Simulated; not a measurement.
CH₁₂O₃Si₄: geometry relaxation (part 1 of 3)

System: CH₁₂O₃Si₄.
Method: RKS PBE0-D4/def2-TZVP.

Figures and captions count atoms from 1; the log counts them from 0 in places.

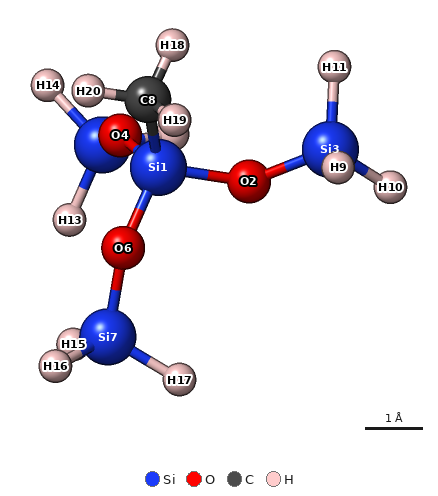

Fig. 1: The starting structure (ball-and-stick view, seen at a tilt; atoms are numbered from 1 in the order of the input). Bond lengths as drawn: C–H 1.09 Å, C–Si 1.84 Å, H–Si 1.48 Å and O–Si 1.61 to 1.66 Å.

The input
```yaml
crystal:
  periodic: [false, false, false]
  atoms:
    - {symbol: Si, position_ang: [0.155093, 0.168146, 0.683895]}
    - {symbol: O, position_ang: [1.005061, -0.607873, -0.516592]}
    - {symbol: Si, position_ang: [2.507941, -1.277555, -0.684386]}
    - {symbol: O, position_ang: [-0.196320, 1.645807, 0.138489]}
    - {symbol: Si, position_ang: [-0.870055, 2.604825, -1.012133]}
    - {symbol: O, position_ang: [-1.186940, -0.688881, 0.944754]}
    - {symbol: Si, position_ang: [-2.556206, -1.389596, 0.369252]}
    - {symbol: C, position_ang: [1.166371, 0.269654, 2.217879]}
    - {symbol: H, position_ang: [2.682681, -2.375088, 0.299464]}
    - {symbol: H, position_ang: [2.596752, -1.803816, -2.065134]}
    - {symbol: H, position_ang: [3.548483, -0.243723, -0.457282]}
    - {symbol: H, position_ang: [-0.057789, 2.553775, -2.251806]}
    - {symbol: H, position_ang: [-2.262624, 2.180742, -1.291276]}
    - {symbol: H, position_ang: [-0.868829, 3.990207, -0.479008]}
    - {symbol: H, position_ang: [-3.356829, -0.408749, -0.401339]}
    - {symbol: H, position_ang: [-3.334534, -1.853601, 1.545057]}
    - {symbol: H, position_ang: [-2.209398, -2.553497, -0.481746]}
    - {symbol: H, position_ang: [2.087201, 0.832256, 2.047330]}
    - {symbol: H, position_ang: [1.428659, -0.725475, 2.584482]}
    - {symbol: H, position_ang: [0.602810, 0.778715, 3.002762]}
basis:
  gaussian: {orbitals: def2-TZVP}
hamiltonian: {xc: pbe0, dispersion: d4}
relax: {f_tol: 0.005, max_steps: 200}
```

Run on 5 CPU threads and a GPU, shared host.

Command:
```bash
dft run in.yaml --threads 5 --pin off --events-out ev --progress --plain --max-ram 66560MiB --backend cuda --devices 0, --max-vram 37GiB
```

What the program printed
```
Functional definition: PBE0
  name "PBE0"
  cite "Adamo & Barone, J. Chem. Phys. 110, 6158 (1999) doi:10.1063/1.478522"
  cite "Perdew, Burke & Ernzerhof, Phys. Rev. Lett. 77, 3865 (1996) doi:10.1103/PhysRevLett.77.3865"
  parent pbe
  parameter a = 0.25
  parameter kappa = 0.804
  parameter beta = 0.06672455060314922
  exchange = (1 - a)*pbe_x(kappa = kappa, mu = beta*pi^2/3) + a*exact_x
  correlation = pbe_c(beta = beta)
2233 factors; their error is unknown
mean field evaluation 1: about -38859.8015 eV, gradient 9.5e1 eV
mean field evaluation 2: about -38840.6802 eV, gradient 1.4e2 eV
mean field evaluation 4: about -38874.4707 eV, gradient 5.9e0 eV
mean field evaluation 8: about -38874.5421 eV, gradient 1.6e-1 eV
mean field evaluation 16: about -38874.6867 eV, gradient 5.1e-4 eV
mean field -38874.68670558 eV, -1428.6183862210 hartree, gradient 5.6e-5 eV, S^2 0.000000; 0 other end points of the search recorded, 0 dependent functions left out
the calculation of the forces begins
reference -38874.68675614 eV, -1428.6183880789 hartree; 49, 49 occupied and 295, 295 virtual orbitals, 2233 factors
relax step   1: F+E_penalty+E_count = -38875.20308814 eV  Δ(F+E_penalty+E_count) = +0.000e0 eV  max|allowed force component| = 7.735e-1 eV/Å  Δτ_max = 0.0000 Å  (29 SCF iters, accepted)
these checks for a lower state are left out or cut short: starts, cluster_reference, orbital_swaps, neighbouring_geometries, increment
2233 factors; their error is unknown
mean field -38874.70833384 eV, -1428.6191810451 hartree, gradient 2.6e-5 eV, S^2 0.000000; 0 other end points of the search recorded, 0 dependent functions left out
the calculation of the forces begins
reference -38874.70838441 eV, -1428.6191829032 hartree; 49, 49 occupied and 295, 295 virtual orbitals, 2233 factors
relax step   2: F+E_penalty+E_count = -38875.22438105 eV  Δ(F+E_penalty+E_count) = -2.129e-2 eV  max|allowed force component| = 4.601e-1 eV/Å  Δτ_max = 0.0223 Å  (31 SCF iters, accepted)
[... from here on the SCF iterations and repeated set-up lines of each step are left out, up to the last step ...]
relax step   3: F+E_penalty+E_count = -38875.23461055 eV  Δ(F+E_penalty+E_count) = -1.023e-2 eV  max|allowed force component| = 1.065e-1 eV/Å  Δτ_max = 0.0189 Å  (30 SCF iters, accepted)
relax step   4: F+E_penalty+E_count = -38875.24251698 eV  Δ(F+E_penalty+E_count) = -7.906e-3 eV  max|allowed force component| = 8.841e-2 eV/Å  Δτ_max = 0.1161 Å  (31 SCF iters, accepted)
relax step   5: F+E_penalty+E_count = -38875.24571297 eV  Δ(F+E_penalty+E_count) = -3.196e-3 eV  max|allowed force component| = 1.442e-2 eV/Å  Δτ_max = 0.0581 Å  (30 SCF iters, accepted)
relax step   6: F+E_penalty+E_count = -38875.24529726 eV  Δ(F+E_penalty+E_count) = +4.157e-4 eV  max|allowed force component| = 2.513e-1 eV/Å  Δτ_max = 0.1932 Å  (30 SCF iters, rejected (line search))
relax step   7: F+E_penalty+E_count = -38875.24810533 eV  Δ(F+E_penalty+E_count) = -2.392e-3 eV  max|allowed force component| = 4.780e-2 eV/Å  Δτ_max = 0.0943 Å  (31 SCF iters, accepted)
relax step   8: F+E_penalty+E_count = -38875.24730505 eV  Δ(F+E_penalty+E_count) = +8.003e-4 eV  max|allowed force component| = 1.534e-1 eV/Å  Δτ_max = 0.0984 Å  (31 SCF iters, rejected (line search))
relax step   9: F+E_penalty+E_count = -38875.24920618 eV  Δ(F+E_penalty+E_count) = -1.101e-3 eV  max|allowed force component| = 5.468e-2 eV/Å  Δτ_max = 0.0481 Å  (29 SCF iters, accepted)
relax step  10: F+E_penalty+E_count = -38875.24976864 eV  Δ(F+E_penalty+E_count) = -5.625e-4 eV  max|allowed force component| = 4.624e-2 eV/Å  Δτ_max = 0.0488 Å  (29 SCF iters, accepted)
relax step  11: F+E_penalty+E_count = -38875.25078481 eV  Δ(F+E_penalty+E_count) = -1.016e-3 eV  max|allowed force component| = 7.675e-2 eV/Å  Δτ_max = 0.0724 Å  (30 SCF iters, accepted)
relax step  12: F+E_penalty+E_count = -38875.25106464 eV  Δ(F+E_penalty+E_count) = -2.798e-4 eV  max|allowed force component| = 7.931e-2 eV/Å  Δτ_max = 0.0253 Å  (30 SCF iters, accepted)
relax step  13: F+E_penalty+E_count = -38875.25153092 eV  Δ(F+E_penalty+E_count) = -4.663e-4 eV  max|allowed force component| = 6.216e-2 eV/Å  Δτ_max = 0.0398 Å  (29 SCF iters, accepted)
relax step  14: F+E_penalty+E_count = -38875.25206232 eV  Δ(F+E_penalty+E_count) = -5.314e-4 eV  max|allowed force component| = 5.090e-2 eV/Å  Δτ_max = 0.0578 Å  (30 SCF iters, accepted)
relax step  15: F+E_penalty+E_count = -38875.25232971 eV  Δ(F+E_penalty+E_count) = -2.674e-4 eV  max|allowed force component| = 4.276e-2 eV/Å  Δτ_max = 0.0456 Å  (29 SCF iters, accepted)
relax step  16: F+E_penalty+E_count = -38875.25253853 eV  Δ(F+E_penalty+E_count) = -2.088e-4 eV  max|allowed force component| = 3.387e-2 eV/Å  Δτ_max = 0.0204 Å  (31 SCF iters, accepted)
relax step  17: F+E_penalty+E_count = -38875.25284406 eV  Δ(F+E_penalty+E_count) = -3.055e-4 eV  max|allowed force component| = 5.731e-2 eV/Å  Δτ_max = 0.0489 Å  (30 SCF iters, accepted)
relax step  18: F+E_penalty+E_count = -38875.25308525 eV  Δ(F+E_penalty+E_count) = -2.412e-4 eV  max|allowed force component| = 4.265e-2 eV/Å  Δτ_max = 0.0385 Å  (31 SCF iters, accepted)
relax step  19: F+E_penalty+E_count = -38875.25327869 eV  Δ(F+E_penalty+E_count) = -1.934e-4 eV  max|allowed force component| = 3.437e-2 eV/Å  Δτ_max = 0.0322 Å  (31 SCF iters, accepted)
relax step  20: F+E_penalty+E_count = -38875.25347657 eV  Δ(F+E_penalty+E_count) = -1.979e-4 eV  max|allowed force component| = 2.675e-2 eV/Å  Δτ_max = 0.0615 Å  (30 SCF iters, accepted)
relax step  21: F+E_penalty+E_count = -38875.25355765 eV  Δ(F+E_penalty+E_count) = -8.108e-5 eV  max|allowed force component| = 2.028e-2 eV/Å  Δτ_max = 0.0065 Å  (23 SCF iters, accepted)
relax step  22: F+E_penalty+E_count = -38875.25367273 eV  Δ(F+E_penalty+E_count) = -1.151e-4 eV  max|allowed force component| = 1.242e-2 eV/Å  Δτ_max = 0.0238 Å  (30 SCF iters, accepted)
relax step  23: F+E_penalty+E_count = -38875.25373515 eV  Δ(F+E_penalty+E_count) = -6.243e-5 eV  max|allowed force component| = 1.153e-2 eV/Å  Δτ_max = 0.0311 Å  (30 SCF iters, accepted)
relax step  24: F+E_penalty+E_count = -38875.25376704 eV  Δ(F+E_penalty+E_count) = -3.188e-5 eV  max|allowed force component| = 7.446e-3 eV/Å  Δτ_max = 0.0241 Å  (31 SCF iters, accepted)
relax step  25: F+E_penalty+E_count = -38875.25379139 eV  Δ(F+E_penalty+E_count) = -2.435e-5 eV  max|allowed force component| = 4.751e-3 eV/Å  Δτ_max = 0.0212 Å  (30 SCF iters, accepted)
relax step  26: F+E_penalty+E_count = -38875.25380962 eV  Δ(F+E_penalty+E_count) = -1.823e-5 eV  max|allowed force component| = 6.226e-3 eV/Å  Δτ_max = 0.0106 Å  (24 SCF iters, accepted)
relax step  27: F+E_penalty+E_count = -38875.25382975 eV  Δ(F+E_penalty+E_count) = -2.013e-5 eV  max|allowed force component| = 9.133e-3 eV/Å  Δτ_max = 0.0113 Å  (24 SCF iters, accepted)
relax step  28: F+E_penalty+E_count = -38875.25385622 eV  Δ(F+E_penalty+E_count) = -2.647e-5 eV  max|allowed force component| = 1.046e-2 eV/Å  Δτ_max = 0.0183 Å  (30 SCF iters, accepted)
relax step  29: F+E_penalty+E_count = -38875.25389400 eV  Δ(F+E_penalty+E_count) = -3.779e-5 eV  max|allowed force component| = 1.352e-2 eV/Å  Δτ_max = 0.0310 Å  (30 SCF iters, accepted)
relax step  30: F+E_penalty+E_count = -38875.25392727 eV  Δ(F+E_penalty+E_count) = -3.327e-5 eV  max|allowed force component| = 9.933e-3 eV/Å  Δτ_max = 0.0199 Å  (30 SCF iters, accepted)
relax step  31: F+E_penalty+E_count = -38875.25394795 eV  Δ(F+E_penalty+E_count) = -2.068e-5 eV  max|allowed force component| = 1.021e-2 eV/Å  Δτ_max = 0.0061 Å  (23 SCF iters, accepted)
relax step  32: F+E_penalty+E_count = -38875.25396799 eV  Δ(F+E_penalty+E_count) = -2.004e-5 eV  max|allowed force component| = 7.864e-3 eV/Å  Δτ_max = 0.0068 Å  (24 SCF iters, accepted)
relax step  33: F+E_penalty+E_count = -38875.25399553 eV  Δ(F+E_penalty+E_count) = -2.753e-5 eV  max|allowed force component| = 7.865e-3 eV/Å  Δτ_max = 0.0152 Å  (31 SCF iters, accepted)
relax step  34: F+E_penalty+E_count = -38875.25403585 eV  Δ(F+E_penalty+E_count) = -4.033e-5 eV  max|allowed force component| = 1.476e-2 eV/Å  Δτ_max = 0.0289 Å  (31 SCF iters, accepted)
relax step  35: F+E_penalty+E_count = -38875.25408703 eV  Δ(F+E_penalty+E_count) = -5.118e-5 eV  max|allowed force component| = 2.539e-2 eV/Å  Δτ_max = 0.0566 Å  (29 SCF iters, accepted)
relax step  36: F+E_penalty+E_count = -38875.25415041 eV  Δ(F+E_penalty+E_count) = -6.339e-5 eV  max|allowed force component| = 1.789e-2 eV/Å  Δτ_max = 0.0033 Å  (24 SCF iters, accepted)
relax step  37: F+E_penalty+E_count = -38875.25440743 eV  Δ(F+E_penalty+E_count) = -2.570e-4 eV  max|allowed force component| = 8.569e-3 eV/Å  Δτ_max = 0.0186 Å  (30 SCF iters, accepted)
relax step  38: F+E_penalty+E_count = -38875.25484527 eV  Δ(F+E_penalty+E_count) = -4.378e-4 eV  max|allowed force component| = 2.895e-2 eV/Å  Δτ_max = 0.0982 Å  (31 SCF iters, accepted)
relax step  39: F+E_penalty+E_count = -38875.24794815 eV  Δ(F+E_penalty+E_count) = +6.897e-3 eV  max|allowed force component| = 2.223e-1 eV/Å  Δτ_max = 0.1994 Å  (29 SCF iters, rejected (line search))
relax step  40: F+E_penalty+E_count = -38875.16922233 eV  Δ(F+E_penalty+E_count) = +8.562e-2 eV  max|allowed force component| = 8.533e-1 eV/Å  Δτ_max = 0.0713 Å  (31 SCF iters, rejected (line search))
relax step  41: F+E_penalty+E_count = -38875.25531961 eV  Δ(F+E_penalty+E_count) = -4.743e-4 eV  max|allowed force component| = 3.677e-3 eV/Å  Δτ_max = 0.0226 Å  (29 SCF iters, accepted)
relax step  42: F+E_penalty+E_count = -38875.25602097 eV  Δ(F+E_penalty+E_count) = -7.014e-4 eV  max|allowed force component| = 3.715e-2 eV/Å  Δτ_max = 0.0976 Å  (31 SCF iters, accepted)
relax step  43: F+E_penalty+E_count = -38875.25646601 eV  Δ(F+E_penalty+E_count) = -4.450e-4 eV  max|allowed force component| = 4.910e-2 eV/Å  Δτ_max = 0.0586 Å  (30 SCF iters, accepted)
relax step  44: F+E_penalty+E_count = -38875.25707950 eV  Δ(F+E_penalty+E_count) = -6.135e-4 eV  max|allowed force component| = 5.772e-2 eV/Å  Δτ_max = 0.0510 Å  (31 SCF iters, accepted)
relax step  45: F+E_penalty+E_count = -38875.25793156 eV  Δ(F+E_penalty+E_count) = -8.521e-4 eV  max|allowed force component| = 5.345e-2 eV/Å  Δτ_max = 0.0808 Å  (30 SCF iters, accepted)
relax step  46: F+E_penalty+E_count = -38875.25843016 eV  Δ(F+E_penalty+E_count) = -4.986e-4 eV  max|allowed force component| = 7.865e-2 eV/Å  Δτ_max = 0.0736 Å  (31 SCF iters, accepted)
relax step  47: F+E_penalty+E_count = -38875.25898426 eV  Δ(F+E_penalty+E_count) = -5.541e-4 eV  max|allowed force component| = 7.851e-2 eV/Å  Δτ_max = 0.0337 Å  (31 SCF iters, accepted)
relax step  48: F+E_penalty+E_count = -38875.25958299 eV  Δ(F+E_penalty+E_count) = -5.987e-4 eV  max|allowed force component| = 7.793e-2 eV/Å  Δτ_max = 0.0496 Å  (29 SCF iters, accepted)
relax step  49: F+E_penalty+E_count = -38875.26026734 eV  Δ(F+E_penalty+E_count) = -6.843e-4 eV  max|allowed force component| = 1.079e-1 eV/Å  Δτ_max = 0.0965 Å  (31 SCF iters, accepted)
relax step  50: F+E_penalty+E_count = -38875.26086872 eV  Δ(F+E_penalty+E_count) = -6.014e-4 eV  max|allowed force component| = 1.078e-1 eV/Å  Δτ_max = 0.0175 Å  (31 SCF iters, accepted)
relax step  51: F+E_penalty+E_count = -38875.26182538 eV  Δ(F+E_penalty+E_count) = -9.567e-4 eV  max|allowed force component| = 9.001e-2 eV/Å  Δτ_max = 0.0436 Å  (31 SCF iters, accepted)
relax step  52: F+E_penalty+E_count = -38875.26291699 eV  Δ(F+E_penalty+E_count) = -1.092e-3 eV  max|allowed force component| = 7.687e-2 eV/Å  Δτ_max = 0.1031 Å  (31 SCF iters, accepted)
relax step  53: F+E_penalty+E_count = -38875.26342901 eV  Δ(F+E_penalty+E_count) = -5.120e-4 eV  max|allowed force component| = 7.630e-2 eV/Å  Δτ_max = 0.0428 Å  (31 SCF iters, accepted)
relax step  54: F+E_penalty+E_count = -38875.26419828 eV  Δ(F+E_penalty+E_count) = -7.693e-4 eV  max|allowed force component| = 6.908e-2 eV/Å  Δτ_max = 0.0424 Å  (31 SCF iters, accepted)
relax step  55: F+E_penalty+E_count = -38875.26529195 eV  Δ(F+E_penalty+E_count) = -1.094e-3 eV  max|allowed force component| = 4.784e-2 eV/Å  Δτ_max = 0.0796 Å  (30 SCF iters, accepted)
relax step  56: F+E_penalty+E_count = -38875.26564701 eV  Δ(F+E_penalty+E_count) = -3.551e-4 eV  max|allowed force component| = 8.955e-2 eV/Å  Δτ_max = 0.0958 Å  (30 SCF iters, accepted)
relax step  57: F+E_penalty+E_count = -38875.26612375 eV  Δ(F+E_penalty+E_count) = -4.767e-4 eV  max|allowed force component| = 6.012e-2 eV/Å  Δτ_max = 0.0119 Å  (31 SCF iters, accepted)
relax step  58: F+E_penalty+E_count = -38875.26701361 eV  Δ(F+E_penalty+E_count) = -8.899e-4 eV  max|allowed force component| = 2.285e-2 eV/Å  Δτ_max = 0.0382 Å  (29 SCF iters, accepted)
relax step  59: F+E_penalty+E_count = -38875.26751038 eV  Δ(F+E_penalty+E_count) = -4.968e-4 eV  max|allowed force component| = 2.191e-2 eV/Å  Δτ_max = 0.0260 Å  (29 SCF iters, accepted)
relax step  60: F+E_penalty+E_count = -38875.26805273 eV  Δ(F+E_penalty+E_count) = -5.423e-4 eV  max|allowed force component| = 5.734e-2 eV/Å  Δτ_max = 0.1035 Å  (30 SCF iters, accepted)
relax step  61: F+E_penalty+E_count = -38875.26860849 eV  Δ(F+E_penalty+E_count) = -5.558e-4 eV  max|allowed force component| = 3.489e-2 eV/Å  Δτ_max = 0.0120 Å  (32 SCF iters, accepted)
relax step  62: F+E_penalty+E_count = -38875.26904465 eV  Δ(F+E_penalty+E_count) = -4.362e-4 eV  max|allowed force component| = 1.031e-2 eV/Å  Δτ_max = 0.0198 Å  (32 SCF iters, accepted)
relax step  63: F+E_penalty+E_count = -38875.26919012 eV  Δ(F+E_penalty+E_count) = -1.455e-4 eV  max|allowed force component| = 8.102e-2 eV/Å  Δτ_max = 0.1035 Å  (30 SCF iters, accepted)
relax step  64: F+E_penalty+E_count = -38875.26975535 eV  Δ(F+E_penalty+E_count) = -5.652e-4 eV  max|allowed force component| = 3.139e-2 eV/Å  Δτ_max = 0.0319 Å  (32 SCF iters, accepted)
relax step  65: F+E_penalty+E_count = -38875.26944515 eV  Δ(F+E_penalty+E_count) = +3.102e-4 eV  max|allowed force component| = 7.611e-2 eV/Å  Δτ_max = 0.1250 Å  (29 SCF iters, rejected (line search))
relax step  66: F+E_penalty+E_count = -38875.27016534 eV  Δ(F+E_penalty+E_count) = -4.100e-4 eV  max|allowed force component| = 2.724e-2 eV/Å  Δτ_max = 0.0611 Å  (30 SCF iters, accepted)
relax step  67: F+E_penalty+E_count = -38875.27016947 eV  Δ(F+E_penalty+E_count) = -4.134e-6 eV  max|allowed force component| = 4.478e-2 eV/Å  Δτ_max = 0.0488 Å  (30 SCF iters, accepted)
relax step  68: F+E_penalty+E_count = -38875.27031849 eV  Δ(F+E_penalty+E_count) = -1.490e-4 eV  max|allowed force component| = 2.456e-2 eV/Å  Δτ_max = 0.0136 Å  (32 SCF iters, accepted)
relax step  69: F+E_penalty+E_count = -38875.27037955 eV  Δ(F+E_penalty+E_count) = -6.106e-5 eV  max|allowed force component| = 1.561e-2 eV/Å  Δτ_max = 0.0056 Å  (24 SCF iters, accepted)
relax step  70: F+E_penalty+E_count = -38875.27049340 eV  Δ(F+E_penalty+E_count) = -1.139e-4 eV  max|allowed force component| = 1.198e-2 eV/Å  Δτ_max = 0.0104 Å  (31 SCF iters, accepted)
relax step  71: F+E_penalty+E_count = -38875.27060938 eV  Δ(F+E_penalty+E_count) = -1.160e-4 eV  max|allowed force component| = 1.348e-2 eV/Å  Δτ_max = 0.0336 Å  (31 SCF iters, accepted)
relax step  72: F+E_penalty+E_count = -38875.27062187 eV  Δ(F+E_penalty+E_count) = -1.249e-5 eV  max|allowed force component| = 2.265e-2 eV/Å  Δτ_max = 0.0635 Å  (31 SCF iters, accepted)
relax step  73: F+E_penalty+E_count = -38875.27071149 eV  Δ(F+E_penalty+E_count) = -8.962e-5 eV  max|allowed force component| = 9.859e-3 eV/Å  Δτ_max = 0.0213 Å  (32 SCF iters, accepted)
relax step  74: F+E_penalty+E_count = -38875.27073232 eV  Δ(F+E_penalty+E_count) = -2.083e-5 eV  max|allowed force component| = 4.211e-3 eV/Å  Δτ_max = 0.0074 Å  (33 SCF iters, accepted)
these checks for a lower state are left out or cut short: starts, cluster_reference, orbital_swaps, neighbouring_geometries, increment
2233 factors; their error is unknown
mean field -38874.73752121 eV, -1428.6202536610 hartree, gradient 6.6e-6 eV, S^2 0.000000; 0 other end points of the search recorded, 0 dependent functions left out
the calculation of the forces begins
reference -38874.73757158 eV, -1428.6202555122 hartree; 49, 49 occupied and 295, 295 virtual orbitals, 2233 factors
relax step  75: F+E_penalty+E_count = -38875.27074646 eV  Δ(F+E_penalty+E_count) = -1.413e-5 eV  max|allowed force component| = 3.531e-3 eV/Å  Δτ_max = 0.0111 Å  (32 SCF iters, accepted)
2233 factors; their error is unknown
mean field evaluation 544: about -38874.7375 eV, gradient 7.3e-4 eV
```

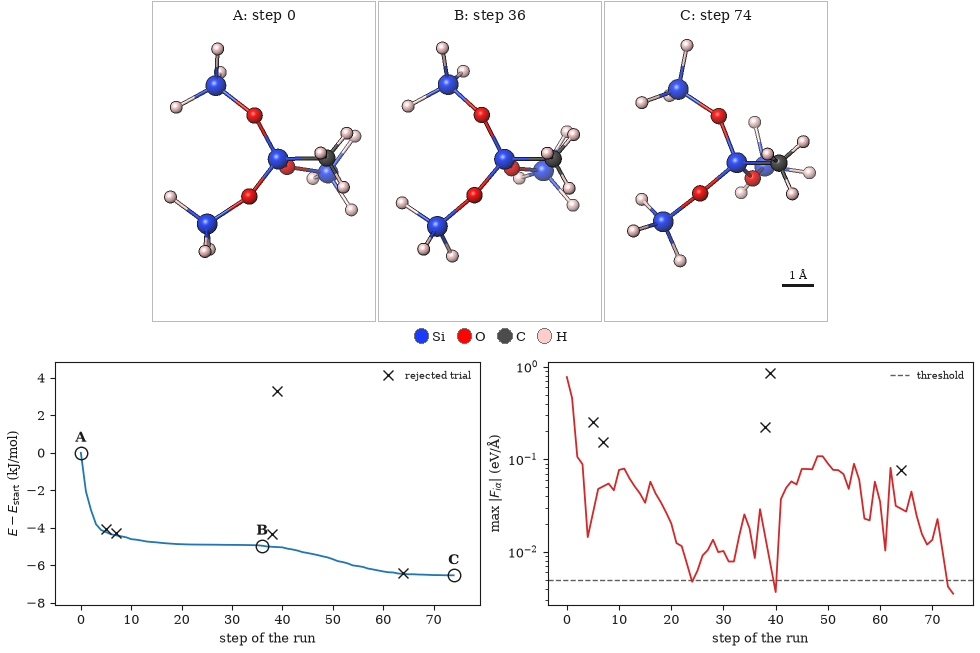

Fig. 2: Frames of the relaxation (ball-and-stick view, seen at a tilt) above the curves, on which the letters mark them (the first geometry is step 0 here and step 1 in the log).

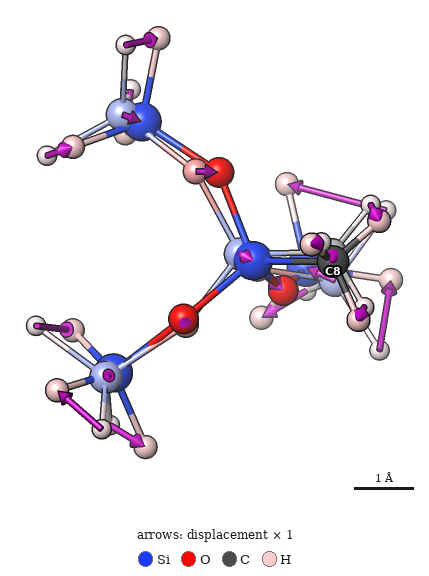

Fig. 3: Start (faint) and end (solid) with the displacements as pink arrows, at true length (ball-and-stick view, seen at a tilt). The two geometries are laid on each other by the best rigid fit. The atom that moves furthest after the best rigid fit is H11 (1.83 Å). By element the largest moves are H 1.83 Å, O 0.70 Å, Si 0.57 Å, C 0.56 Å. Among the contacts that change: Si1–O2 1.663 → 1.628 Å, O2–Si3 1.654 → 1.634 Å, Si1–O4 1.614 → 1.628 Å, O4–Si5 1.642 → 1.636 Å. Among the angles that change: Si1–O2–Si3 136.6° → 147.2°, Si1–O6–Si7 149.7° → 140.4°, Si1–O4–Si5 149.4° → 143.7°. After 74 geometry steps the energy has fallen by 6.53 kJ/mol. The largest force component goes from 0.77 to 0.0035 eV/Å. The line search rejected the trial steps at points 5, 7, 38, 39, 64 (counted from 0) and went back. (Atoms are counted from 1 in the order of the input.)

Timing: the PBE0-D4/def2-TZVP relaxation behind this (20 atoms in its input) took 1.9 min of wall time on one NVIDIA H100 GPU, with 5 threads of AMD EPYC 7R13. The machine and GPU were shared, and the program was a development build.
